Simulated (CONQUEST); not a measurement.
## Run report: ZrGeSe, converge calculation

System: ZrGeSe (6 atoms in the cell).
Method: Kohn-Sham DFT of a periodic cell, PBEsol, PseudoDojo NC PBEsol, no spin polarisation (CONQUEST 1.3).

The structure derives from an entry of the Crystallography Open Database. It belongs to a series of runs on one base structure; here: multisite_range = 12.

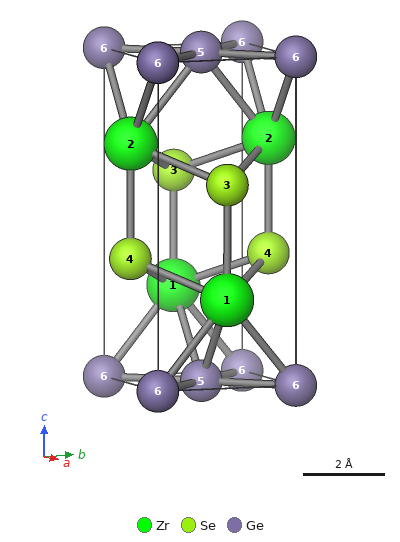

Figure 1. The structure as given in the input (ball-and-stick view of the cell of the calculation, seen slightly off an axis; atoms are numbered from 1 in the order of the input). Near neighbours in the crystal (not all of them lie inside the picture): Zr has 4 Ge at 2.86 to 2.92 Å and 5 Se at 2.75 to 2.89 Å; Se has 5 Zr at 2.75 to 2.89 Å; Ge has 4 Ge at 2.58 to 2.64 Å and 4 Zr at 2.86 to 2.92 Å.

Summary:

```json
{"quantity": "outcome", "value": "converged"}
{"quantity": "space group (tolerance 0.01 Å)", "value": "P1 (1)"}
{"quantity": "electrons treated", "value": "84"}
{"quantity": "free energy", "value": "−14203.8887 eV"}
{"quantity": "Fermi energy of the self-consistent step", "value": "−4.884 eV"}
{"quantity": "gap on the k-point mesh", "value": "none (metallic)"}
{"quantity": "pressure", "value": "1.87 GPa"}
{"quantity": "largest force (length of the vector)", "value": "0.606 eV/Å"}
{"quantity": "hardware", "value": "1 thread of AMD EPYC (Zen 3), 24 GiB of memory available, shared host"}
{"quantity": "wall time", "value": "5 min"}
{"quantity": "peak memory", "value": "1.4 GiB"}
```

Input:
```
IO.Title ZrGeSe
IO.Coordinates coords.dat
IO.FractionalAtomicCoords T
IO.Iprint 2
IO.Iprint_init 1
General.NumberOfSpecies 3
General.PseudopotentialType hamann
AtomMove.TypeOfRun static
AtomMove.FullStress T
Grid.GridCutoff 120
DM.SolutionMethod diagon
Diag.MPMesh T
Diag.GammaCentred T
Diag.MPMeshX 5
Diag.MPMeshY 5
Diag.MPMeshZ 3
Diag.kT 0.00183747
minE.SCTolerance 1e-6
Basis.MultisiteSF T
Multisite.LFD T
Multisite.Smear T
SC.MaxIters 100
IO.AtomChargeOutput T
%block ChemicalSpeciesLabel
1 91.220 Zr
2 78.960 Se
3 72.610 Ge
%endblock
%block Zr
Atom.NumberOfSupports 10
Atom.MultisiteRange 12
Atom.LFDRange 12
%endblock
%block Se
Atom.NumberOfSupports 9
Atom.MultisiteRange 12
Atom.LFDRange 12
%endblock
%block Ge
Atom.NumberOfSupports 9
Atom.MultisiteRange 12
Atom.LFDRange 12
%endblock
```

Launch command:
```bash
OMP_NUM_THREADS=1 Conquest
```

What the program printed:
```
Simulation cell dimensions:     6.9731 a0 x     6.9731 a0 x    15.5713 a0

      Atomic coordinates (a0)
         Atom         X         Y         Z  Species
            1    0.0047    3.4907    4.1847        1
            2    3.4689    6.9514   11.3802        1
            3    6.9641    3.5108    9.6347        2
            4    3.4782    6.9369    5.9266        2
            5    3.4982    3.5411    0.0135        3
            6    6.9550    6.9714    0.0016        3

         Monkhorst-Pack mesh:   5 x   5 x   3 gamma-centred
        This calculation includes non-local pseudopotentials,
         with a maximum core radius of      8.21534024

    Job title: ZrGeSe
    Job to be run: static calculation

    Ground state search:
      Support functions represented with PAO basis
      Multi-site SFs used with local filter diagonalisation
      Non-spin-polarised electrons
      Solving for the K matrix using diagonalisation
      Using Fermi-Dirac smearing

    Integration grid size:     36 x   36 x   80

    Integration grid spacing:  0.194 a0 x 0.194 a0 x 0.195 a0

    Number of species:  3
    --------------------------------------------------------
    |   #  mass (au)  Charge (e)  SF Rad (a0)  NSF  Label  |
    --------------------------------------------------------
    |   1     91.220      12.000       20.215   10  Zr     |
    |   2     78.960      16.000       18.366    9  Se     |
    |   3     72.610      14.000       19.095    9  Ge     |
    --------------------------------------------------------

          PAOs are contracted to multi-site support functions
          SCF tolerance:                 0.00000100
          SCF iterations:               100

    LibXC version:  6. 2. 2
    Using the GGA functional Perdew, Burke & Ernzerhof SOL
    Using the GGA functional Perdew, Burke & Ernzerhof SOL

           radial cut-off to be used is taken to be max PAO cut-off radius for this species:    8.215340

           greatest ang. mom. for making density from PAOs:  2

           radial cut-off to be used is taken to be max PAO cut-off radius for this species:    6.366323

           greatest ang. mom. for making density from PAOs:  2

           radial cut-off to be used is taken to be max PAO cut-off radius for this species:    7.094792

           greatest ang. mom. for making density from PAOs:  2
    Minimum blocs/proc is     1620. Maximum blocs/proc is     1620
    set_atom_dens: In set_atomic_density, electrons :      84.000000000000
 matrix_size & matrix_size_padH =           56          56
    Init_SFcoeff: Time for making initial multi-site SF coeffficients:        4932.59896300 ms

    Screened ion int: energy:    -397.230513673456 Ha

    new_SC_potl: Starting.  Tolerance:  0.10000E-05

    PulayMixSC: Starting Pulay mixing, A_up =  0.500 A_dn =  0.500
    PulayMixSC: Spin non-polarised calculation.
    Init_SFcoeff: Time for making initial multi-site SF coeffficients:        4825.91246200 ms
          Harris-Foulkes Energy            :      -521.999609239893402 Ha
          GroundState Energy (E-(1/2)TS)   :      -521.999920296605524 Ha
          Free Energy (E-TS)               :      -522.000231353317531 Ha
          DFT Total Energy                 :      -521.964304762198026 Ha
          Total number of electrons        :        84.000000000000696
    PulayMixSC: Pulay iteration     1 residual:              0.10872E-02
    Init_SFcoeff: Time for making initial multi-site SF coeffficients:        4782.53636300 ms
          Harris-Foulkes Energy            :      -521.993412056107104 Ha
          GroundState Energy (E-(1/2)TS)   :      -521.993883814958735 Ha
          Free Energy (E-TS)               :      -521.994355573810367 Ha
          DFT Total Energy                 :      -521.930861059173367 Ha
          Total number of electrons        :        84.000036693963793
    PulayMixSC: Pulay iteration     2 residual:              0.62888E-03
    Init_SFcoeff: Time for making initial multi-site SF coeffficients:        4832.24621100 ms
          Harris-Foulkes Energy            :      -522.008169456126097 Ha
          GroundState Energy (E-(1/2)TS)   :      -522.008475163156731 Ha
          Free Energy (E-TS)               :      -522.008780870187479 Ha
          DFT Total Energy                 :      -521.860136373458090 Ha
          Total number of electrons        :        84.000051682665045
    PulayMixSC: Pulay iteration     3 residual:              0.71145E-03
    Init_SFcoeff: Time for making initial multi-site SF coeffficients:        4789.49918400 ms
          Harris-Foulkes Energy            :      -521.984496543681871 Ha
          GroundState Energy (E-(1/2)TS)   :      -521.984867261975069 Ha
          Free Energy (E-TS)               :      -521.985237980268153 Ha
          DFT Total Energy                 :      -521.972245219420074 Ha
          Total number of electrons        :        84.000064348804543
    PulayMixSC: Pulay iteration     4 residual:              0.22189E-03
    Init_SFcoeff: Time for making initial multi-site SF coeffficients:        4854.50330700 ms
          Harris-Foulkes Energy            :      -521.983125047247086 Ha
          GroundState Energy (E-(1/2)TS)   :      -521.983466557442625 Ha
          Free Energy (E-TS)               :      -521.983808067638051 Ha
          DFT Total Energy                 :      -521.978169958229273 Ha
          Total number of electrons        :        84.000068393462257
    PulayMixSC: Pulay iteration     5 residual:              0.13761E-03
    Init_SFcoeff: Time for making initial multi-site SF coeffficients:        4761.60177600 ms
          Harris-Foulkes Energy            :      -521.982763009889140 Ha
          GroundState Energy (E-(1/2)TS)   :      -521.983100417690366 Ha
          Free Energy (E-TS)               :      -521.983437825491592 Ha
          DFT Total Energy                 :      -521.981379498724891 Ha
          Total number of electrons        :        84.000069572960840
    PulayMixSC: Pulay iteration     6 residual:              0.74621E-04
    Init_SFcoeff: Time for making initial multi-site SF coeffficients:        4774.25311000 ms
          Harris-Foulkes Energy            :      -521.982607617950066 Ha
          GroundState Energy (E-(1/2)TS)   :      -521.982947344319882 Ha
          Free Energy (E-TS)               :      -521.983287070689698 Ha
          DFT Total Energy                 :      -521.982559051620228 Ha
          Total number of electrons        :        84.000071236685415
    PulayMixSC: Pulay iteration     7 residual:              0.18271E-04
    Init_SFcoeff: Time for making initial multi-site SF coeffficients:        4772.39287000 ms
          Harris-Foulkes Energy            :      -521.982607021421927 Ha
          GroundState Energy (E-(1/2)TS)   :      -521.982945198991388 Ha
          Free Energy (E-TS)               :      -521.983283376560848 Ha
          DFT Total Energy                 :      -521.982605899892746 Ha
          Total number of electrons        :        84.000072997003855
    PulayMixSC: Pulay iteration     8 residual:              0.35398E-05
    Init_SFcoeff: Time for making initial multi-site SF coeffficients:        4686.54397700 ms
          Harris-Foulkes Energy            :      -521.982610431961234 Ha
          GroundState Energy (E-(1/2)TS)   :      -521.982947946489276 Ha
          Free Energy (E-TS)               :      -521.983285461017203 Ha
          DFT Total Energy                 :      -521.982608865847624 Ha
          Total number of electrons        :        84.000072886310221
    PulayMixSC: Pulay iteration     9 residual:              0.25924E-05
    Init_SFcoeff: Time for making initial multi-site SF coeffficients:        4778.72977900 ms
          Harris-Foulkes Energy            :      -521.982606735271247 Ha
          GroundState Energy (E-(1/2)TS)   :      -521.982944874827695 Ha
          Free Energy (E-TS)               :      -521.983283014384142 Ha
          DFT Total Energy                 :      -521.982606541617315 Ha
          Total number of electrons        :        84.000072804663063
    PulayMixSC: Pulay iteration    10 residual:              0.10025E-05
    Init_SFcoeff: Time for making initial multi-site SF coeffficients:        4720.97873500 ms
          Harris-Foulkes Energy            :      -521.982607817463531 Ha
          GroundState Energy (E-(1/2)TS)   :      -521.982945761810470 Ha
          Free Energy (E-TS)               :      -521.983283706157295 Ha
          DFT Total Energy                 :      -521.982607810700756 Ha
          Total number of electrons        :        84.000071646232911
    PulayMixSC: Pulay iteration    11 residual:              0.17950E-06
    PulayMixSC: Reached SCF tolerance of  0.17950E-06 after     11 iterations
      | Number of electrons      =        84.000072
      |* band energy as 2Tr[K.H] =       -94.800103237431387 Ha
      |  screened ion-ion energy =      -397.230513673456358 Ha
      |  Ha correction           =         1.599194196897429 Ha
      |  XC correction           =       -31.551186625517243 Ha
      | GS Energy as E-(1/2)TS   =      -521.982945761810470 Ha
      | Free Energy as E-TS      =      -521.983283706157295 Ha
      |* Harris-Foulkes energy   =      -521.982607817463531 Ha
      |* DFT total energy        =      -521.982607810700756 Ha
      |  estimated accuracy      =        -0.000000006762775 Ha

    force: Forces on atoms (Ha/a0)
    force:  Atom   X              Y              Z
    force:     1  -0.0003603102  -0.0026712957  -0.0096670343
    force:     2   0.0002320562   0.0045776806   0.0108569603
    force:     3  -0.0005335104  -0.0038901492  -0.0027539938
    force:     4   0.0005776110   0.0039029847   0.0032598314
    force:     5  -0.0014263070  -0.0048151459  -0.0012069438
    force:     6   0.0012241983   0.0027824734  -0.0006112059

    force: Maximum force :        0.01085696(Ha/a0) on atom         2 in z direction
    force: Force Residual:        0.00736078 Ha/a0
    force: Total stress:         -2.05592453    -0.03194924    -0.05249253 GPa
                            -0.03201575    -2.16136294    -0.03449993
                            -0.05011152    -0.03702859    -1.40330931
    force: Average pressure:      1.87353226 GPa

    force: Finished force
    get_E_and_F: Change in energy during last step of electronic optimisation: -0.10822E-05

    BIBLIOGRAPHY: Please consider citing the following references in the conquest.bib file

    CONQUEST:         Bowler2002pt, Miyazaki2004, Nakata2020
    Basis:            Bowler2019, Nakata2014, Nakata2015
    DM:               Bowler:2006xr
    Pseudopotentials: Hamann2013, Bowler2019
    XC references from LibXC:
```

File coords.dat:
```
    6.9730893999     0.0000000000     0.0000000000
    0.0000000000     6.9730893999     0.0000000000
    0.0000000000     0.0000000000    15.5713432669
6
  0.0006730000   0.5005890000   0.2687410000 1 T T T
  0.4974740000   0.9968890000   0.7308440000 1 T T T
  0.9987120000   0.5034770000   0.6187480000 2 T T T
  0.4988000000   0.9948160000   0.3806110000 2 T T T
  0.5016760000   0.5078300000   0.0008640000 3 T T T
  0.9974010000   0.9997560000   0.0001010000 3 T T T
```

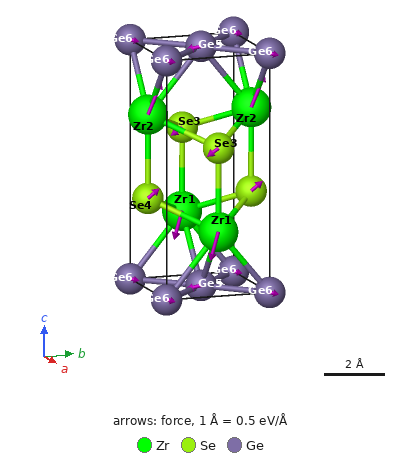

Figure 2. Forces on the atoms as pink arrows (ball-and-stick view of the cell of the calculation, seen slightly off an axis; atoms are numbered from 1 in the order of the input). The largest act on Zr2 (0.61 eV/Å); Zr1 (0.52 eV/Å); Ge5 (0.27 eV/Å); Se4 (0.26 eV/Å), among others. The geometry is not a stationary point of this energy.
